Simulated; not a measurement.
# SnH2 (triplet): trial inputs and their diagnosis at distance Sn1–H2 = 2.691 Å

3 inputs are run for SnH2 (triplet) as typed; the log has to tell whether the result can be used and what must change.

The runs use an electronic-structure code, Gaussian basis; the settings change from run to run.

19 further runs of the same task are left out: 16 that didn't finish, 3 set aside as unsound or not needed.

### 1 What is computed

The geometry derives from a PBE0/def2-TZVP stationary point (not a proven minimum). One bond is set to the value named and the two fragments are kept rigid. No spin-orbit coupling is included. Elements past krypton take def2 core potentials.

3 atoms, charge 0, spin multiplicity 3.

Atoms are counted from 1 here; the program's logs count them from 0.

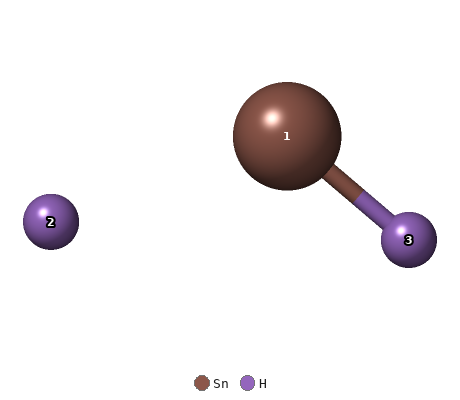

The structure; tin brown, hydrogen purple; atoms are numbered from 1 in the order of the file.

### 2 Input 1

File in.yaml:

```yaml
crystal:
  periodic: [false, false, false]
  atoms:
    - {symbol: Sn, position_ang: [0.000000, -0.018486, 0.007045]}
    - {symbol: H, position_ang: [0.000000, 1.333806, -2.319495]}
    - {symbol: H, position_ang: [0.000000, 0.843358, 1.489798]}
basis:
  gaussian: {orbitals: def2-SVP}
magnetization: {spin_polarized: false, initial_magnetization: 2}
correlation: {method: mp2, frozen_orbitals: {Sn: 20}}
scf: {lower_state_search: off}
output: {forces: true}
```

The run is started by

```bash
> dft run in.yaml --threads 1 --pin off --events-out ev --progress --plain --max-ram 2393MiB
```

Log:

```text
Functional definition: HF
  name "HF"
  cite "Fock, Z. Phys. 61, 126 (1930) doi:10.1007/BF01340294"
  parent pbe
  exchange = exact_x
  correlation = 0
these checks for a lower state are left out or cut short: starts, cluster_reference, orbital_swaps, neighbouring_geometries, increment
Error: "frozen_orbitals" has no count for H
```

Run time: 0.06 s. Hardware: 1 thread of Intel Xeon Platinum 8259CL at 2.50GHz, shared host.

What is wrong: The run was refused. The frozen-orbital counts are incomplete or too large. Cure: leave frozen_orbitals out, or give each element a count that its core has.

### 3 Input 2

File in.yaml:

```yaml
crystal:
  periodic: [false, false, false]
  atoms:
    - {symbol: Sn, position_ang: [0.000000, -0.018486, 0.007045]}
    - {symbol: H, position_ang: [0.000000, 1.333806, -2.319495]}
    - {symbol: H, position_ang: [0.000000, 0.843358, 1.489798]}
basis:
  gaussian: {orbitals: def2-SVP}
magnetization: {spin_polarized: false, initial_magnetization: 2}
correlation: {method: full_ci, electrons: valence}
```

Same command.

Log:

```text
Error: YAML parse error: error: line 10 column 23: unknown variant `full_ci`, expected one of mp2, rpa, ccsd, ccsd_t, bccd, bccd_t, ccsdt, ccsdt_q, ccsdt_q_b, ccsdtq, fci, sc_nevpt2, fic_nevpt4_sd, fic_mrcisd_q, fic_mrcisd_q_relaxed
  --> <input>:10:23
   |
 8 |   gaussian: {orbitals: def2-SVP}
 9 | magnetization: {spin_polarized: false, initial_magnetization: 2}
10 | correlation: {method: full_ci, electrons: valence}
   |                       ^ unknown variant `full_ci`, expected one of mp2, rpa, ccsd, ccsd_t, bccd, bccd_t, ccsdt, ccsdt_q, ccsdt_q_b, ccsdtq, fci, sc_nevpt2, fic_nevpt4_sd, fic_mrcisd_q, fic_mrcisd_q_relaxed
```

Run time: 0.03 s. Hardware: 1 thread of Intel Xeon Platinum 8259CL at 2.50GHz, shared host.

**Diagnosis.** The run was refused. The method's name isn't one that the program knows. Fix: name one from the list in the message.

### 4 Input 3

File in.yaml:

```yaml
crystal:
  periodic: [false, false, false]
  atoms:
    - {symbol: Sn, position_ang: [0.000000, -0.018486, 0.007045]}
    - {symbol: H, position_ang: [0.000000, 1.333806, -2.319495]}
    - {symbol: H, position_ang: [0.000000, 0.843358, 1.489798]}
basis:
  gaussian: {orbitals: def2-SVPD, point_charges: [{charge: -1.00, position_ang: [4.480, -0.088, -0.937]}]}
magnetization: {spin_polarized: false, initial_magnetization: 2}
correlation: {active_space: {window: {electrons: 4, orbitals: 4}, states: [{multiplicity: 3, weights: [1, 1]}], root: 2}}
```

Same command.

Log:

```text
Error: the active space averages no state 2, counted from zero
```

Run time: 0.03 s. Hardware: 1 thread of Intel Xeon Platinum 8259CL at 2.50GHz, shared host.

Diagnosis: The run was refused. The root asked for lies beyond the states averaged. Fix: average more states or name a lower root.

### 5 How the runs ended

```
input                  level    ended                                                  cause    time
    1   MP2 on ROHF/def2-SVP  refused  the frozen-orbital counts are incomplete or too large  0.06 s
    2     'full_ci'/def2-SVP  refused     the method's name isn't one that the program knows  0.03 s
    3  CASSCF(4,4)/def2-SVPD  refused     the root asked for lies beyond the states averaged  0.03 s
```

3 refused.
